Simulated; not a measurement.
# Ca3Pt: a trial structure relaxed, part 3 of 3

The task: take a trial cell of Ca3Pt to zero force and stress.

DFT PBE, scalar-relativistic, plane waves, PAW. Earlier steps stand in the parts before.

## Step 4: Final relaxation

The end of the coarse run is made exact in the group found at a tolerance of 0.06 Å and reduced to its primitive cell.

input.yaml

```yaml
crystal:
  lattice:
    - [2.0326843584, 1.1735708615, 9.8503936206]
    - [-2.0326843584, 1.1735708615, 9.8503936206]
    - [0.0, -2.347141723, 9.8503936206]
  atoms:
    - { symbol: Ca, position: [0.2792448859, 0.2792448859, 0.2792448859] }
    - { symbol: Ca, position: [0.5, 0.5, 0.5] }
    - { symbol: Ca, position: [0.7207551141, 0.7207551141, 0.7207551141] }
    - { symbol: Pt, position: [0.0, 0.0, 0.0] }
basis:
  ecutwfc: 420
kpoints:
  mp_grid: { grid: [12, 12, 12] }
hamiltonian:
  xc: pbe
scf:
  occupations: { method: gaussian, width: 0.1 }
output:
  forces: true
  stress: true
  eigenvalues: true
  write_density: true
  write_potential: true
  elf: true
  volumetric_format: npy
relax:
  adjacent_minimum: "off"
  f_tol: 0.01
  max_steps: 80
  cell: { stress_tol: 0.05 }
```

Started as:

```
> dft run input.yaml --threads 1 --pin off --max-ram 2560MiB --backend cpu --events-out ev --progress --plain --runs-dir out
```

Output:

```text
Warning: RAYON_NUM_THREADS=1 ignored (pool sized by the plan → 1); use --threads N
basis.fft_grid_basis auto: the FFT boxes are laid along the combinations [[1, -1, 0], [0, 1, 0], [0, -1, 1]] of the cell's own vectors, 4.065, 10.126 and 4.065 Å long. The dense box has 30×72×30 points. Along the cell's own vectors, as sized, it would have 72×72×72, 5.76 times as many. Of the 12 symmetry operations that the crystal satisfies within crystal.symmetry.tolerance (time reversal apart; of a slab, those that keep its plane) the dense box along the cell's own vectors carries 12, and the one as laid loses 8 of those. basis.fft_grid_basis: typed keeps the cell's own vectors: state it where this run's energies or levels are differenced outside the engine with another run's, or held beside a run that keeps those vectors. Those combinations have planes normal to reciprocal vector 3, as the cell's own vectors have. Each planar average written beside output.write_density, output.write_potential has a row for each plane of the box: 30. The volumetric files lie along those combinations, not along the cell's own vectors: a cube or XSF file states them, and fields.json those of NumPy files.
Engine: dft, x86_64-unknown-linux-gnu
Pseudopotentials: kind: paw
Pseudopotential: Ca, paw, valence charge 10, recommended cutoff 420 eV (normal), Ca.paw
Pseudopotential: Pt, paw, valence charge 18, recommended cutoff 420 eV (normal), Pt.paw
Functional definition: PBE
  parameter kappa = 0.804
  parameter beta = 0.06672455060314922
  exchange = pbe_x(kappa = kappa, mu = beta*pi^2/3)
  correlation = pbe_c(beta = beta)
Crystal: 4 atoms, lattice volume = 140.989 Å³
Basis set: ecut = 420 eV, 2751 PW (Γ), FFT grids on a1−a2, a2, −a2+a3, exchange–correlation on 60×144×60 points (8 copies of the dense FFT grid, shifted against one another)
Bands: 29, of which v1, the nominal top of the filled ones, is band 24 counted from 1 (23 counted from 0)
Symmetry: 12 space group operations
Space group: R-3m (ITA 166), of the structure as read, at distance tolerance 5.2e-5 Å
k-points: 189 of 1728
Non-local potential: Ca, projectors of the file, l = 0: 3, l = 1: 2, l = 2: 2
Non-local potential: Pt, projectors of the file, l = 0: 3, l = 1: 2, l = 2: 2, l = 3: 1
PAW form: soft (Blöchl's): semilocal exchange-correlation on the pseudo side does not see the compensation charge
PAW one-centre angular grid: Ca, 110 points (default); XC on 64 Gauss nodes
PAW one-centre angular grid: Pt, 590 points (default); XC on 64 Gauss nodes
Initial density: superposition of atomic densities (neutral atoms: chi_scale 0, normalization atom), corrected by the library's trained network
Initial wavefunctions: pseudopotential atomic-orbital guess
Functional: x = pbe(κ = 0.804, μ = 0.2195149727645171), c = pbe(β = 0.06672455060314922)
SCF iter   1: F=—  HF=-17975.351902 eV  |F-HF|=—  |Δ(HF+E_count)|=         —  Δρ=3.10e-3  dr2=1.63e-2  ethr=1.77e-3  ⟨swp⟩=8.9  Hψ=27459  notcnv=0
preconditioner: auto → Kerker (q_TF=auto, 2.280 Å⁻¹)  [metal: Δε(μ)=0.002 eV  Ē_g=3.614 eV  σ=0.100 eV  W_gap=0.01  n_scr=30 (ndim 8)  ℏωp=12.5 eV  f_vac=0.000  D(μ)=2.62/eV (n_scr^D=10)]
SCF iter   2: F=—  HF=-17975.351304 eV  |F-HF|=—  |Δ(HF+E_count)|=   5.98e-4  Δρ=1.31e-3  dr2=3.16e-3  ethr=3.40e-5  ⟨swp⟩=2.0  Hψ=8299  notcnv=0
SCF iter   3: F=—  HF=-17975.351376 eV  |F-HF|=—  |Δ(HF+E_count)|=   7.25e-5  Δρ=7.87e-4  dr2=1.50e-3  ethr=6.59e-6  ⟨swp⟩=1.0  Hψ=5426  notcnv=0
SCF iter   4: F=—  HF=-17975.351342 eV  |F-HF|=—  |Δ(HF+E_count)|=   3.39e-5  Δρ=2.03e-4  dr2=1.04e-4  ethr=3.12e-6  ⟨swp⟩=2.5  Hψ=7102  notcnv=0
SCF iter   5: F=—  HF=-17975.351334 eV  |F-HF|=—  |Δ(HF+E_count)|=   8.14e-6  Δρ=4.94e-5  dr2=7.30e-6  ethr=2.16e-7  ⟨swp⟩=2.0  Hψ=6837  notcnv=0
SCF iter   6: F=—  HF=-17975.351335 eV  |F-HF|=—  |Δ(HF+E_count)|=   9.40e-7  Δρ=1.16e-5  dr2=2.83e-7  ethr=1.52e-8  ⟨swp⟩=2.4  Hψ=7164  notcnv=0
SCF iter   7: F=-17975.351335 eV  HF=-17975.351335 eV  |F-HF|=1.25e-8  |Δ(HF+E_count)|=   3.97e-8  Δρ=3.28e-6  dr2=2.73e-8  ethr=2.08e-10  ⟨swp⟩=11.1  Hψ=37859  notcnv=0
SCF 1 converged in 7 iterations: F = -17975.351335 eV  dr2 = 2.73e-8
relax step   1: F+E_penalty+E_count = -17975.35133513 eV  Δ(F+E_penalty+E_count) = +0.000e0 eV  max|allowed force component| = 2.877e-2 eV/Å  Δτ_max = 0.0000 Å  P = +0.204 GPa  Ω = 140.989 Å³  (7 SCF iters, dr2 threshold 1.00e-7 eV, accepted)
Crystal: 4 atoms, lattice volume = 141.686 Å³
Basis set: ecut = 420 eV, 2763 PW (Γ), FFT grids on a1−a2, a2, −a2+a3, exchange–correlation on 60×144×60 points (8 copies of the dense FFT grid, shifted against one another)
Initial density: handed on by an earlier stage of this run
Initial wavefunctions: those handed on with the density
iter 1 solved again at ethr=1.04e-6 eV; its pass at ethr=3.10e-3 eV (dr2=5.00e-4 eV) is discarded
SCF iter   1: F=—  HF=-17975.351932 eV  |F-HF|=—  |Δ(HF+E_count)|=         —  Δρ=5.62e-4  dr2=7.81e-4  ethr=1.04e-6  ⟨swp⟩=2.0  Hψ=29447  notcnv=0
eigensolver tolerance schedule calibrated: the retry pair's looser diagonalisation under-reported the residual by θ = 0.36 (0.10/decade); ethr = c·dr2/N_el runs at the constant in force after the calibration composes with the one it found (an armed cap, an earlier calibration), c = 9.4e-2
preconditioner: auto → Kerker (q_TF=auto, 2.278 Å⁻¹)  [metal: Δε(μ)=0.002 eV  Ē_g=3.572 eV  σ=0.100 eV  W_gap=0.01  n_scr=30 (ndim 8)  ℏωp=12.5 eV  f_vac=0.000  D(μ)=2.67/eV (n_scr^D=16)]
SCF iter   2: F=—  HF=-17975.351772 eV  |F-HF|=—  |Δ(HF+E_count)|=   1.60e-4  Δρ=1.94e-4  dr2=9.26e-5  ethr=1.04e-6  ⟨swp⟩=2.0  Hψ=6961  notcnv=0
SCF iter   3: F=—  HF=-17975.351763 eV  |F-HF|=—  |Δ(HF+E_count)|=   9.02e-6  Δρ=1.02e-4  dr2=3.83e-5  ethr=1.81e-7  ⟨swp⟩=1.0  Hψ=5481  notcnv=0
SCF iter   4: F=—  HF=-17975.351755 eV  |F-HF|=—  |Δ(HF+E_count)|=   8.51e-6  Δρ=2.63e-5  dr2=2.70e-6  ethr=7.48e-8  ⟨swp⟩=2.0  Hψ=7524  notcnv=0
SCF iter   5: F=—  HF=-17975.351754 eV  |F-HF|=—  |Δ(HF+E_count)|=   4.47e-7  Δρ=1.40e-5  dr2=3.14e-7  ethr=5.28e-9  ⟨swp⟩=2.0  Hψ=7677  notcnv=0
SCF iter   6: F=-17975.351754 eV  HF=-17975.351754 eV  |F-HF|=9.02e-9  |Δ(HF+E_count)|=   6.46e-8  Δρ=3.31e-6  dr2=2.40e-8  ethr=2.47e-10  ⟨swp⟩=8.2  Hψ=31482  notcnv=0
SCF 2 converged in 6 iterations: F = -17975.351754 eV  dr2 = 2.40e-8
relax step   2: F+E_penalty+E_count = -17975.35175421 eV  Δ(F+E_penalty+E_count) = -4.191e-4 eV  max|allowed force component| = 2.120e-2 eV/Å  Δτ_max = 0.0050 Å  P = -0.008 GPa  Ω = 141.686 Å³  energy of the carried Pulay correction = -5.312e-5 eV  (6 SCF iters, dr2 threshold 1.26e-7 eV, accepted)
Crystal: 4 atoms, lattice volume = 141.936 Å³
iter 1 solved again at ethr=6.31e-6 eV; its pass at ethr=3.10e-3 eV (dr2=3.03e-3 eV) is discarded
SCF iter   1: F=—  HF=-17975.352172 eV  |F-HF|=—  |Δ(HF+E_count)|=         —  Δρ=4.60e-4  dr2=3.20e-3  ethr=6.31e-6  ⟨swp⟩=2.0  Hψ=25520  notcnv=0
preconditioner: auto → Kerker (q_TF=auto, 2.277 Å⁻¹)  [metal: Δε(μ)=0.008 eV  Ē_g=3.583 eV  σ=0.100 eV  W_gap=0.05  n_scr=30 (ndim 8)  ℏωp=12.5 eV  f_vac=0.000  D(μ)=2.61/eV (n_scr^D=10)]
SCF iter   2: F=—  HF=-17975.351960 eV  |F-HF|=—  |Δ(HF+E_count)|=   2.12e-4  Δρ=2.28e-4  dr2=9.83e-4  ethr=6.31e-6  ⟨swp⟩=1.0  Hψ=5481  notcnv=0
SCF iter   3: F=—  HF=-17975.351865 eV  |F-HF|=—  |Δ(HF+E_count)|=   9.49e-5  Δρ=8.98e-5  dr2=1.16e-4  ethr=2.05e-6  ⟨swp⟩=1.1  Hψ=5496  notcnv=0
SCF iter   4: F=—  HF=-17975.351852 eV  |F-HF|=—  |Δ(HF+E_count)|=   1.26e-5  Δρ=2.55e-5  dr2=1.76e-6  ethr=2.43e-7  ⟨swp⟩=1.8  Hψ=5813  notcnv=0
SCF iter   5: F=—  HF=-17975.351855 eV  |F-HF|=—  |Δ(HF+E_count)|=   2.67e-6  Δρ=8.89e-6  dr2=2.87e-7  ethr=3.67e-9  ⟨swp⟩=2.1  Hψ=7142  notcnv=0
SCF iter   6: F=-17975.351855 eV  HF=-17975.351855 eV  |F-HF|=8.52e-9  |Δ(HF+E_count)|=   2.08e-8  Δρ=2.39e-6  dr2=1.96e-8  ethr=5.85e-11  ⟨swp⟩=7.0  Hψ=32943  notcnv=0
SCF 3 converged in 6 iterations: F = -17975.351855 eV  dr2 = 1.96e-8
relax step   3: F+E_penalty+E_count = -17975.35185504 eV  Δ(F+E_penalty+E_count) = -1.008e-4 eV  max|allowed force component| = 3.733e-4 eV/Å  Δτ_max = 0.0057 Å  P = +0.000 GPa  Ω = 141.936 Å³  energy of the carried Pulay correction = -7.208e-5 eV  (6 SCF iters, dr2 threshold 2.81e-8 eV, accepted)
Initial wavefunctions: pseudopotential atomic-orbital guess (no wavefunctions were taken with the density)
iter 1 solved again at ethr=3.75e-7 eV; its pass at ethr=3.10e-3 eV (dr2=1.80e-4 eV) is discarded
SCF iter   1: F=—  HF=-17975.351916 eV  |F-HF|=—  |Δ(HF+E_count)|=         —  Δρ=2.74e-5  dr2=5.17e-8  ethr=3.75e-7  ⟨swp⟩=3.1  Hψ=41433  notcnv=0
eigensolver tolerance schedule: the retry pair's looser diagonalisation over-reported the residual by 3477.85 of it (diagonalisation noise at 0.73 of the residual, at the tolerance the schedule requests for it); recorded, not acted on — ethr = c·dr2/N_el stays at c = 1.0e-1
preconditioner: auto → Kerker (q_TF=auto, 2.277 Å⁻¹)  [metal: Δε(μ)=0.001 eV  Ē_g=3.566 eV  σ=0.100 eV  W_gap=0.00  n_scr=30 (ndim 8)  ℏωp=12.5 eV  f_vac=0.000  D(μ)=2.65/eV (n_scr^D=16)]
SCF iter   2: F=—  HF=-17975.351924 eV  |F-HF|=—  |Δ(HF+E_count)|=   8.09e-6  Δρ=1.40e-5  dr2=2.02e-8  ethr=1.08e-10  ⟨swp⟩=2.2  Hψ=10094  notcnv=0
SCF iter   3: F=—  HF=-17975.351927 eV  |F-HF|=—  |Δ(HF+E_count)|=   2.35e-6  Δρ=1.08e-6  dr2=1.80e-9  ethr=4.21e-11  ⟨swp⟩=2.8  Hψ=9536  notcnv=0
SCF iter   4: F=—  HF=-17975.351927 eV  |F-HF|=—  |Δ(HF+E_count)|=   8.53e-9  Δρ=3.62e-7  dr2=4.08e-10  ethr=3.74e-12  ⟨swp⟩=1.2  Hψ=5720  notcnv=0
SCF iter   5: F=—  HF=-17975.351927 eV  |F-HF|=—  |Δ(HF+E_count)|=  3.49e-10  Δρ=1.72e-7  dr2=9.23e-11  ethr=1.00e-12  ⟨swp⟩=2.0  Hψ=6762  notcnv=0
SCF iter   6: F=-17975.351927 eV  HF=-17975.351927 eV  |F-HF|=0.00e0  |Δ(HF+E_count)|=  2.18e-11  Δρ=6.93e-8  dr2=7.15e-12  ethr=1.00e-12  ⟨swp⟩=6.7  Hψ=24331  notcnv=0
SCF 4 converged in 6 iterations: F = -17975.351927 eV  dr2 = 7.15e-12
relax step   4: F+E_penalty+E_count = -17975.35192682 eV  Δ(F+E_penalty+E_count) = -7.178e-5 eV  max|allowed force component| = 3.704e-4 eV/Å  Δτ_max = 0.0000 Å  P = -0.000 GPa  Ω = 141.936 Å³  stress off target by 5.18e-3 GPa  SCF on the basis re-selected at this cell (its energy is not comparable with the rows above)  (6 SCF iters)
basis re-selected at this cell: Δ(F+E_penalty+E_count) = -7.178e-5 eV, ΔP = -0.000 GPa vs the last step (what re-selecting the basis moved, of the pressure what is left beyond the Pulay correction that the steps carried, after the strain that the cell walked since its last selection, with what the two solves' SCF thresholds leave and, on support functions, any second-order correction that the steps lacked; it is no measure of the basis error at this ecutwfc). This SCF's stress stands 5.18e-3 GPa from its target on what of the cell is left free (relax.cell.stress_tol is 5.00e-2 GPa) and its largest allowed force component is 3.70e-4 eV/Å (relax.f_tol is 1.00e-2 eV/Å): within both
SCF converged after 6 iterations
Free energy (F): -17975.351927 eV
Harris-Foulkes:  -17975.351927 eV  (|F-HF|=0.00e0)
Internal energy: -17975.338674 eV  (E = F + TS)
E sigma→0 (E₀):  -17975.345300 eV
Entropy (-TS):   -0.013253 eV (-3.313 meV/atom)
Fermi energy:    6.584221 eV
--- Per-component energies (eV) ---
  E_band       = -882.582486
  E_kinetic    = 1472.334089
  E_local      = -7032.064183  (includes V_loc(G=0)·N_el)
  E_nonlocal   = 392.181376
  E_hartree    = 2792.559548
  E_xc         = -671.875719
  E_vxc        = -813.992060  (∫ρ·V_xc dr)
  E_paw        = -12030.620088  (= ΣΔE_a)
  E_vpaw       = -486.161082  (= ΣTr[D̂ρ^β])
  E_aug_tail   = 0.000185  (compensation charges beyond the density's cutoff)
  E_ewald      = -2897.853881
  E_smearing   = -0.013253  (= −TS)
  E_closure    = 0.000000  (closes the sum)
  Σ components = -17975.351927   (vs F -17975.351927, Δ=0.00e0)
--- Forces (eV/Å), atoms counted from 1 ---
  atom   1  Ca     0.00000000    -0.00000000     0.00037040
  atom   2  Ca     0.00000000     0.00000000    -0.00000000
  atom   3  Ca    -0.00000000     0.00000000    -0.00037040
  atom   4  Pt     0.00000000     0.00000000     0.00000000
  max |Σ_I F_I| component: 3.47e-18 eV/Å
--- Stress (GPa, compression-positive) ---
       -0.002734      -0.000000      -0.000000
       -0.000000      -0.002734      -0.000000
       -0.000000      -0.000000       0.005183
  P = ⅓ Tr σ = -0.0001 GPa (-0.001 kbar)
--- Band table (eV; the first three rows and the last of 189) ---
  k-point 0: bands = ["-91.0203", "-45.2983", "-45.2775", "-45.2775", "-35.9003", "-34.4386", "-34.4304", "-16.8806", "-16.8317", "-16.8317", "-15.5198", "-15.4474", "-15.4474", "-15.4419", "-15.4261", "-15.4261", "1.5666", "3.4061", "3.7445", "3.7445", "3.9662", "3.9662", "3.9790", "4.4752", "7.5308", "7.6371", "8.6926", "8.6926", "9.0795"]
  k-point 1: bands = ["-91.0203", "-45.2982", "-45.2777", "-45.2776", "-35.9000", "-34.4380", "-34.4303", "-16.8800", "-16.8361", "-16.8328", "-15.5180", "-15.4550", "-15.4482", "-15.4389", "-15.4320", "-15.4277", "1.6622", "3.4568", "3.7367", "3.7729", "3.8919", "3.9865", "4.0286", "4.6411", "7.5229", "7.6668", "8.5893", "8.7561", "8.9919"]
  k-point 2: bands = ["-91.0203", "-45.2981", "-45.2783", "-45.2777", "-35.8991", "-34.4364", "-34.4299", "-16.8784", "-16.8481", "-16.8357", "-15.5135", "-15.4683", "-15.4505", "-15.4472", "-15.4385", "-15.4321", "1.9394", "3.5612", "3.7337", "3.8011", "3.8406", "4.0559", "4.1968", "5.0004", "7.4870", "7.7342", "8.3284", "8.7791", "8.9400"]
  k-point 188: bands = ["-91.0203", "-45.2983", "-45.2775", "-45.2775", "-35.9003", "-34.4386", "-34.4304", "-16.8807", "-16.8317", "-16.8317", "-15.5189", "-15.4474", "-15.4474", "-15.4427", "-15.4262", "-15.4262", "1.6278", "3.2249", "3.6110", "3.7446", "3.7446", "3.9665", "3.9665", "5.6186", "6.2526", "8.3411", "8.6873", "8.6873", "8.9328"]
--- Relaxed structure (3 steps of the walk, 3 accepted, 1 SCFs on fresh bases) ---
  F+E_penalty+E_count = -17975.35192682 eV   max|allowed force component| = 3.704e-4 eV/Å   (the final SCF, on the basis selected at the relaxed cell)
  cell:  # Å, volume = 141.9355 Å³
    - [2.036561246029945, 1.1758091836165487, 9.878831845010065]
    - [-2.036561246029945, 1.1758091836165487, 9.878831845010065]
    - [3.3223349042378085e-35, -2.3516183672330975, 9.878831845010065]
  atoms:
    - { symbol: Ca, position: [0.2792678329373271, 0.2792678329373271, 0.2792678329373271] }
    - { symbol: Ca, position: [0.5, 0.5, 0.5] }
    - { symbol: Ca, position: [0.720732167062673, 0.720732167062673, 0.720732167062673] }
    - { symbol: Pt, position: [7.33779254071721e-21, 7.337792540717235e-21, 7.337792540717152e-21] }
```

It took 2 min on 1 thread of Intel Xeon at 2.60GHz (Ice Lake), shared host; peak memory 0.86 GiB.

Relaxation path:

| step | energy from step 1 (eV/cell) | largest force component (eV/Å) | pressure (GPa) | volume (Å³) |
| --- | --- | --- | --- | --- |
| 1 | 0.0000 | 0.0288 | 0.20 | 140.99 |
| 2 | -0.0004 | 0.0212 | -0.01 | 141.69 |
| 3 | -0.0005 | 0.0004 | 0.00 | 141.94 |
| 4 | -0.0006 | 0.0004 | 0.00 | 141.94 |

Step 1 is the start. Step 4 repeats the geometry before it on a plane-wave basis chosen anew for that cell, so its energy need not be comparable with the rows above.

Lengths and angles in the start's conventional setting:

|  | before | after | change |
| --- | --- | --- | --- |
| a (Å) | 4.065 | 4.073 | +0.2 % |
| b (Å) | 4.065 | 4.073 | +0.2 % |
| c (Å) | 29.551 | 29.636 | +0.3 % |
| volume (Å³/atom) | 35.25 | 35.48 | +0.7 % |
| shortest distance (Å) | 2.840 | 2.846 | +0.2 % |
| space group (0.01 Å) | R-3m | R-3m | same |

Forces and stress were held to the start's 12 operations: a distortion of lower symmetry was not tested.

The maps below are laid out on this run's own conventional cell (a, b, c = 4.073, 4.073, 29.636 Å).

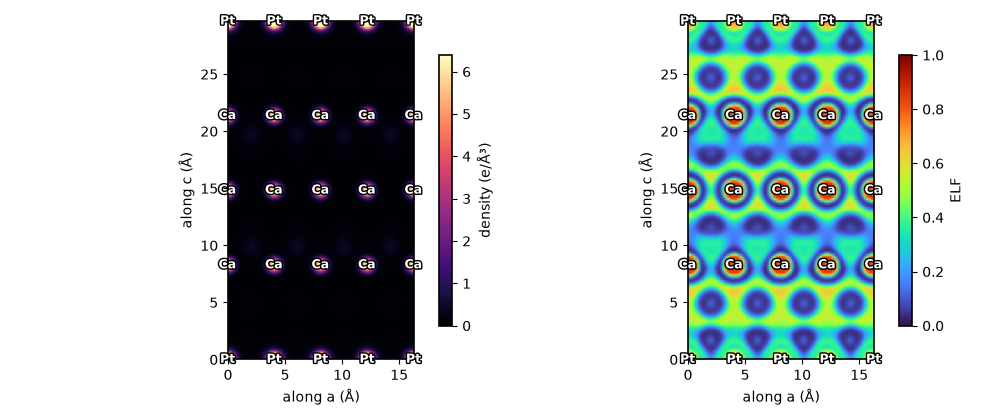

Density (left) and ELF (right) in a lattice plane of the grid's cell (edges 4.07 and 29.64 Å, at 0.000 of the third edge), which holds Ca and Pt. Only atoms in the plane are labelled; the density scale stops at 6.39 e/Å³. Both are smooth fields of the valence electrons: close to the nuclei they are not physical.

Outside the cores ELF peaks at 0.64 between the atoms, 2.4 Å from Ca.

## Step 5: Outcome

What follows sums up all 3 parts. Changes of volume or cell count from the first structure of part 1.

| quantity | value |
| --- | --- |
| symmetry at the end (tolerance 0.05 Å) | space group R-3m (No. 166) |
| conventional cell | a = 4.073 Å, b = 4.073 Å, c = 29.636 Å, α = 90.00°, β = 90.00°, γ = 120.00° |
| volume | 35.48 Å³/atom |
| energy over the elements | -0.44 eV/atom |
| gap on the mesh | none (metal) |

What this shows: The space group R-3m (No. 166) is kept, and the volume per atom grows by 67.0 % from the first guess. A negative formation energy is needed for stability but isn't enough; other structures and compounds were not set against it here. No finished test with a distortion of lower symmetry is shown, so the end may be a saddle point. The runs treat Pt without spin-orbit coupling.
